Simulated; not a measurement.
**C₂H₄F₂Si₂: single points with varied inputs**

Aim: run C₂H₄F₂Si₂ under a spread of inputs, and see what each costs and gives.

Program: an electronic-structure code, Gaussian basis. Level of theory: the settings change from run to run. These are calculated values, not measurements.

## (1) The geometry

An earlier PBE0-D4 in a triple-zeta def2 set relaxation fixed the geometry.

SMILES `F[SiH](F)C#C[SiH3]`, 10 atoms, charge 0, spin multiplicity 1.

Atoms are counted from 1 here; the program's logs count them from 0.

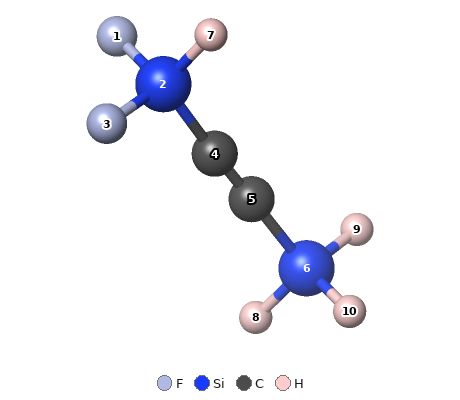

The structure; fluorine light blue, silicon blue, carbon dark grey, hydrogen pink; atoms are numbered from 1 in the order of the file.

## (2) r2SCAN50/def2-TZVPD

Options: a grid of angular degree 11, a point charge of 2.00 e beside it.

Contents of in.yaml:

```yaml
crystal:
  periodic: [false, false, false]
  atoms:
    - {symbol: F, position_ang: [-0.089768, -3.229854, -0.654938]}
    - {symbol: Si, position_ang: [0.801197, -1.997082, -1.089889]}
    - {symbol: F, position_ang: [0.660275, -1.835322, -2.657274]}
    - {symbol: C, position_ang: [0.181073, -0.502405, -0.281234]}
    - {symbol: C, position_ang: [-0.188256, 0.506490, 0.282921]}
    - {symbol: Si, position_ang: [-0.761231, 2.027768, 1.127642]}
    - {symbol: H, position_ang: [2.204945, -2.283681, -0.763672]}
    - {symbol: H, position_ang: [-2.168372, 2.284724, 0.741022]}
    - {symbol: H, position_ang: [-0.659389, 1.822260, 2.591770]}
    - {symbol: H, position_ang: [0.102528, 3.156005, 0.706551]}
basis:
  gaussian: {orbitals: def2-TZVPD, final_grid: {core_spheres: 5, valence_spheres: 4, degree: 11}, point_charges: [{charge: 2.00, position_ang: [5.694, -0.067, -0.853]}]}
hamiltonian: {xc: {name: r2SCAN50}}
```

Started as:

```bash
$ dft run in.yaml --threads 4 --pin off --events-out ev --progress --plain --max-ram 10444MiB
```

Standard output:

```text
Functional definition: r2SCAN50
  name "r2SCAN50"
  cite "Bursch, Neugebauer, Ehlert & Grimme, J. Chem. Phys. 156, 134105 (2022) doi:10.1063/5.0086040"
  cite "Furness, Kaplan, Ning, Perdew & Sun, J. Phys. Chem. Lett. 11, 8208 (2020) doi:10.1021/acs.jpclett.0c02405"
  cite "Furness, Kaplan, Ning, Perdew & Sun, J. Phys. Chem. Lett. 11, 9248 (2020) doi:10.1021/acs.jpclett.0c03077"
  parent r2scan
  parameter a = 0.5
  parameter k0 = 0.174
  parameter k1 = 0.065
  parameter a1 = 4.9479
  exchange = (1 - a)*r2scan_x(k0 = k0, k1 = k1, a1 = a1) + a*exact_x
  correlation = r2scan_c
1726 factors; their error is unknown
mean field evaluation 1: about -23322.5396 eV, gradient 4.9e1 eV
mean field evaluation 2: about -23323.4870 eV, gradient 4.6e1 eV
mean field evaluation 4: about -23327.0364 eV, gradient 1.9e0 eV
mean field evaluation 8: about -23327.0668 eV, gradient 8.2e-2 eV
mean field evaluation 16: about -23327.1474 eV, gradient 9.8e-5 eV
mean field -23327.14736283 eV, -857.2568538757 hartree, gradient 4.0e-5 eV, S^2 0.000000; 0 other end points of the search recorded, 0 dependent functions left out
reference -23327.14737281 eV, -857.2568542424 hartree; 31, 31 occupied and 245, 245 virtual orbitals, 1726 factors
Total energy: -23327.14737281 eV, -857.2568542424 hartree
```

It took 3.7 s on 4 threads of Arm Neoverse V2, shared host; peak memory 0.58 GiB.

## (3) wB97M-V/def2-TZVPP

in.yaml, as its differences from that of step 2:

```diff
@@ -14,3 +14,4 @@
 basis:
-  gaussian: {orbitals: def2-TZVPD, final_grid: {core_spheres: 5, valence_spheres: 4, degree: 11}, point_charges: [{charge: 2.00, position_ang: [5.694, -0.067, -0.853]}]}
-hamiltonian: {xc: {name: r2SCAN50}}
+  gaussian: {orbitals: def2-TZVPP}
+hamiltonian: {xc: {name: wB97M-V}}
+output: {forces: true}
```

The command is unchanged.

Standard output, shortened:

```text
Functional definition: wB97M-V
  name "wB97M-V"
  cite "Mardirossian & Head-Gordon, J. Chem. Phys. 144, 214110 (2016) doi:10.1063/1.4952647"
  cite "Becke, J. Chem. Phys. 107, 8554 (1997) doi:10.1063/1.475007"
  cite "Vydrov & Van Voorhis, J. Chem. Phys. 133, 244103 (2010) doi:10.1063/1.3521275"
  # Of w^i u^j: cxij and so on, Table III.
[...]
  gx(w, u) = 1 - cx + cx01*u + cx10*w
  gss(w, u) = css00 + css04*u^4 + css10*w + css20*w^2 + css43*w^4*u^3
  gos(w, u) = cos00 + cos10*w + (cos20 + cos21*u)*w^2 + (cos60 + cos61*u)*w^6
[...]
      + integral(e_c_pw_mod_opposite_spin*gos(b97_w_opposite, b97_u_opposite)) + vv10(b, c)
1490 factors; their error is unknown
319 factors; integrals over basis functions are off by at most 1.2e-5 eV
[...]
Atom 0 at    -0.089768    -3.229854    -0.654938 Å, force    -0.080716    -0.099855     0.045457 eV/Å
Atom 1 at     0.801197    -1.997082    -1.089889 Å, force     0.316797    -0.035066     0.094339 eV/Å
Atom 2 at     0.660275    -1.835322    -2.657274 Å, force    -0.013777     0.024593    -0.133355 eV/Å
Atom 3 at     0.181073    -0.502405    -0.281234 Å, force    -0.136144     0.363533     0.202021 eV/Å
Atom 4 at    -0.188256     0.506490     0.282921 Å, force     0.142699    -0.403805    -0.227655 eV/Å
Atom 5 at    -0.761231     2.027768     1.127642 Å, force    -0.099480     0.266023     0.148701 eV/Å
Atom 6 at     2.204945    -2.283681    -0.763672 Å, force    -0.188980     0.040015    -0.042911 eV/Å
Atom 7 at    -2.168372     2.284724     0.741022 Å, force     0.181711    -0.035280     0.047787 eV/Å
Atom 8 at    -0.659389     1.822260     2.591770 Å, force    -0.011929     0.025373    -0.187951 eV/Å
Atom 9 at     0.102528     3.156005     0.706551 Å, force    -0.110181    -0.145533     0.053568 eV/Å
Dipole moment:     0.098321     0.329464     0.266201 e Å
```

Wall time 11 s (4 threads of Arm Neoverse V2, shared host); peak memory 0.98 GiB.

Largest force 0.485 eV/Å, dipole 2.09 D.

## (4) B97M-V/pcseg-2

Set apart from the defaults: charge +1, multiplicity 2, atoms shaken by 0.03 Å.

Contents of in.yaml:

```yaml
crystal:
  periodic: [false, false, false]
  atoms:
    - {symbol: F, position_ang: [-0.092223, -3.264637, -0.702410]}
    - {symbol: Si, position_ang: [0.829648, -1.951102, -1.164086]}
    - {symbol: F, position_ang: [0.654270, -1.833892, -2.586709]}
    - {symbol: C, position_ang: [0.203175, -0.548089, -0.316299]}
    - {symbol: C, position_ang: [-0.129854, 0.544485, 0.233058]}
    - {symbol: Si, position_ang: [-0.775802, 2.052844, 1.102580]}
    - {symbol: H, position_ang: [2.180656, -2.300505, -0.743788]}
    - {symbol: H, position_ang: [-2.190259, 2.277089, 0.748031]}
    - {symbol: H, position_ang: [-0.683405, 1.841238, 2.562213]}
    - {symbol: H, position_ang: [0.126278, 3.164532, 0.640610]}
basis:
  gaussian: {orbitals: pcseg-2}
total_charge: 1
magnetization: {spin_polarized: true, initial_magnetization: 1}
hamiltonian: {xc: {name: B97M-V}}
output: {forces: true}
```

Launched as before.

Standard output, shortened:

```text
Functional definition: B97M-V
  name "B97M-V"
  cite "Mardirossian & Head-Gordon, J. Chem. Phys. 142, 074111 (2015) doi:10.1063/1.4907719"
  cite "Becke, J. Chem. Phys. 107, 8554 (1997) doi:10.1063/1.475007"
  cite "Vydrov & Van Voorhis, J. Chem. Phys. 133, 244103 (2010) doi:10.1063/1.3521275"
  # Of w^i u^j: cxij and so on, Table III.
[...]
  gx(w, u) = cx00 + cx01*u + cx02*u^2 + (cx10 + cx11*u)*w
  gss(w, u) = css00 + css02*u^2 + css10*w + (css32*w^3 + css42*w^4)*u^2
  gos(w, u) = cos00 + cos01*u + cos03*u^3 + cos10*w + cos32*w^3*u^2
[...]
      + integral(e_c_pw_mod_opposite_spin*gos(b97_w_opposite, b97_u_opposite)) + vv10(b, c)
1354 factors; their error is unknown
[...]
mean field -23316.67410728 eV, -856.8719688333 hartree, gradient 1.2e-7 eV, S^2 0.753783; 6 other end points of the search recorded, 0 dependent functions left out
[...]
Atom 0 at    -0.092223    -3.264637    -0.702410 Å, force     1.476820     2.564397    -0.497002 eV/Å
Atom 1 at     0.829648    -1.951102    -1.164086 Å, force    -0.555467    -6.058314     5.624080 eV/Å
Atom 2 at     0.654270    -1.833892    -2.586709 Å, force    -0.617409     1.008436    -6.554057 eV/Å
Atom 3 at     0.203175    -0.548089    -0.316299 Å, force    -0.848986     3.255017     1.673331 eV/Å
Atom 4 at    -0.129854     0.544485     0.233058 Å, force    -0.086247    -1.166981    -0.424538 eV/Å
Atom 5 at    -0.775802     2.052844     1.102580 Å, force     0.585939     0.545973     0.705628 eV/Å
Atom 6 at     2.180656    -2.300505    -0.743788 Å, force     0.363948     0.469932     0.206444 eV/Å
Atom 7 at    -2.190259     2.277089     0.748031 Å, force    -0.115099    -0.123978    -0.412687 eV/Å
Atom 8 at    -0.683405     1.841238     2.562213 Å, force     0.078609    -0.183285    -0.222056 eV/Å
Atom 9 at     0.126278     3.164532     0.640610 Å, force    -0.282108    -0.311196    -0.099142 eV/Å
Dipole moment:     0.001250     1.350474     0.634587 e Å
```

Wall time 2 min (4 threads of Arm Neoverse V2, shared host); peak memory 0.97 GiB.

Largest force 8.285 eV/Å, ⟨S²⟩ 0.754.

## (5) BLYP/aug-cc-pVDZ

This run has multiplicity 3, atoms shaken by 0.08 Å, D4 dispersion, high accuracy.

Contents of in.yaml:

```yaml
crystal:
  periodic: [false, false, false]
  atoms:
    - {symbol: F, position_ang: [-0.116348, -3.269050, -0.440077]}
    - {symbol: Si, position_ang: [0.723380, -2.147849, -0.988675]}
    - {symbol: F, position_ang: [0.778900, -1.859539, -2.696042]}
    - {symbol: C, position_ang: [0.081170, -0.503215, -0.415304]}
    - {symbol: C, position_ang: [-0.217917, 0.639311, 0.484794]}
    - {symbol: Si, position_ang: [-0.671486, 2.220267, 1.184534]}
    - {symbol: H, position_ang: [2.350942, -2.272378, -0.825362]}
    - {symbol: H, position_ang: [-2.067933, 2.280460, 0.843304]}
    - {symbol: H, position_ang: [-0.575681, 1.942187, 2.627556]}
    - {symbol: H, position_ang: [0.161120, 3.087072, 0.631843]}
basis:
  gaussian: {orbitals: aug-cc-pVDZ}
magnetization: {spin_polarized: true, initial_magnetization: 2}
hamiltonian: {xc: {name: BLYP}, dispersion: d4}
accuracy: high
```

The command is unchanged.

Standard output, shortened:

```text
Functional definition: BLYP
  name "BLYP"
  cite "Becke, Phys. Rev. A 38, 3098 (1988) doi:10.1103/PhysRevA.38.3098"
  cite "Lee, Yang & Parr, Phys. Rev. B 37, 785 (1988) doi:10.1103/PhysRevB.37.785"
[...]
3652 factors; integrals over basis functions are off by at most 4.2e-9 eV
[...]
mean field -23323.18566113 eV, -857.1112640235 hartree, gradient 8.8e-8 eV, S^2 2.005016; 5 other end points of the search recorded, 0 dependent functions left out
reference -23323.18574232 eV, -857.1112670073 hartree; 32, 30 occupied and 150, 152 virtual orbitals, 3652 factors
Total energy: -23323.65717263 eV, -857.1285917515 hartree
```

Run time: 40 s. Hardware: 4 threads of Arm Neoverse V2, shared host; peak memory 1.1 GiB.

⟨S²⟩ 2.005.

## (6) BHLYP/def2-mTZVP

Set apart from the defaults: finite nuclei, D3(BJ) with three-body dispersion.

Contents of in.yaml:

```yaml
crystal:
  periodic: [false, false, false]
  atoms:
    - {symbol: F, position_ang: [-0.089768, -3.229854, -0.654938]}
    - {symbol: Si, position_ang: [0.801197, -1.997082, -1.089889]}
    - {symbol: F, position_ang: [0.660275, -1.835322, -2.657274]}
    - {symbol: C, position_ang: [0.181073, -0.502405, -0.281234]}
    - {symbol: C, position_ang: [-0.188256, 0.506490, 0.282921]}
    - {symbol: Si, position_ang: [-0.761231, 2.027768, 1.127642]}
    - {symbol: H, position_ang: [2.204945, -2.283681, -0.763672]}
    - {symbol: H, position_ang: [-2.168372, 2.284724, 0.741022]}
    - {symbol: H, position_ang: [-0.659389, 1.822260, 2.591770]}
    - {symbol: H, position_ang: [0.102528, 3.156005, 0.706551]}
basis:
  gaussian: {orbitals: def2-mTZVP, nuclear_model: gaussian}
hamiltonian: {xc: {name: BHLYP}, dispersion: d3bjatm}
```

Same command.

Standard output:

```text
Functional definition: BHLYP
  name "BHLYP"
  cite "Becke, J. Chem. Phys. 98, 1372 (1993) doi:10.1063/1.464304"
  cite "Becke, Phys. Rev. A 38, 3098 (1988) doi:10.1103/PhysRevA.38.3098"
  cite "Lee, Yang & Parr, Phys. Rev. B 37, 785 (1988) doi:10.1103/PhysRevB.37.785"
  parameter a = 0.5
  exchange = (1 - a)*b88_x + a*exact_x
  correlation = lyp_c
1410 factors; their error is unknown
mean field evaluation 1: about -23324.6930 eV, gradient 5.3e1 eV
mean field evaluation 2: about -23325.2581 eV, gradient 5.3e1 eV
mean field evaluation 4: about -23329.7938 eV, gradient 2.8e0 eV
mean field evaluation 8: about -23330.1428 eV, gradient 4.4e-2 eV
mean field -23330.14275847 eV, -857.3669326351 hartree, gradient 5.0e-5 eV, S^2 0.000000; 0 other end points of the search recorded, 0 dependent functions left out
reference -23330.14296659 eV, -857.3669402833 hartree; 31, 31 occupied and 101, 101 virtual orbitals, 1410 factors
Total energy: -23330.45316295 eV, -857.3783397891 hartree
```

Run time: 1.1 s. Hardware: 4 threads of Arm Neoverse V2, shared host; peak memory 0.28 GiB.

(Part 1 of 2 ends here.)
